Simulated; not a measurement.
Cs2CoBr4, space group Pnma: site moment.

Computed with an electronic-structure code: PBEsol with U = 3.5 eV on Co d; plane-wave spin-polarised DFT, collinear, default PAW files, self-consistent single point. Run with cutoff 420 eV, 4×4×4 k-mesh, Fermi-Dirac occupations, smearing width 0.1 eV, initial order ferro ++++, supercell matrix ([1, 0, 0], [0, 1, 0], [0, 0, 1]), start orbitals atoms, PAW set soft 2, starting moments on Co, summing to 12 μB. The run is spin-polarised, with a total moment of 12.00 μB a cell. The program's warnings: look outside group and minimisation memory short. Functional: PBEsol with U = 3.5 eV on Co d. The state is ferromagnetic and need not be the lowest. The cell is a computed entry of a database, at its computed volume; whether it is the phase that this substance takes at low temperature was not checked, so the results belong to this structure alone.

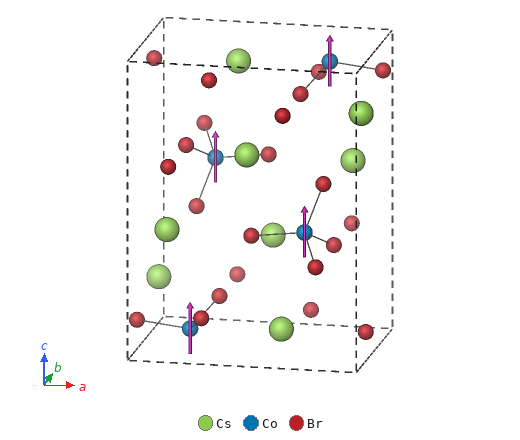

Site moment as arrows, the longest 2.50 μB. Up and down stand for the sign. Arrows give size and sign along the axis of quantisation, drawn up and down the page. Some periodic images of atoms are drawn too.

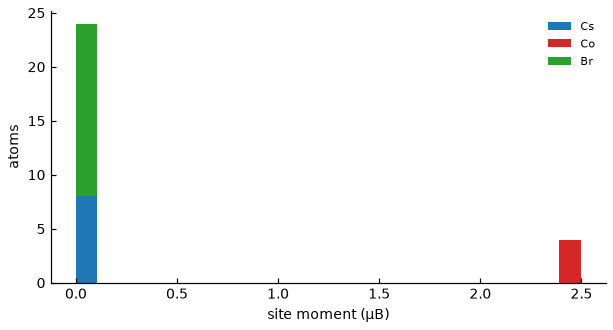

Site moment as a stacked histogram.

Q: What are the main numbers here, and why do they look so?

Of the site moment by atom, the largest in size is 2.50 μB, on Co9. The site moments add up to 10.80 μB, near the cell's 12.00 μB; the rest lies between the atoms. Symmetry leaves 6 kinds of site among the 28 atoms, and equivalent atoms carry values of equal size.

Run time: 3.4 min on 16 threads of Arm Neoverse V1, shared host (SCF, PBEsol+U, spin-polarised, Cs2CoBr4, 28 atoms, k-mesh 4×4×4, cutoff 420 eV).

[Hosts, paths, dates, database ids (printed as entryN), source tags and the programs' standing remarks are cut or masked in the printed files.]

[Where a cell is said to come from a database of computed structures, the database is the Materials Project.]
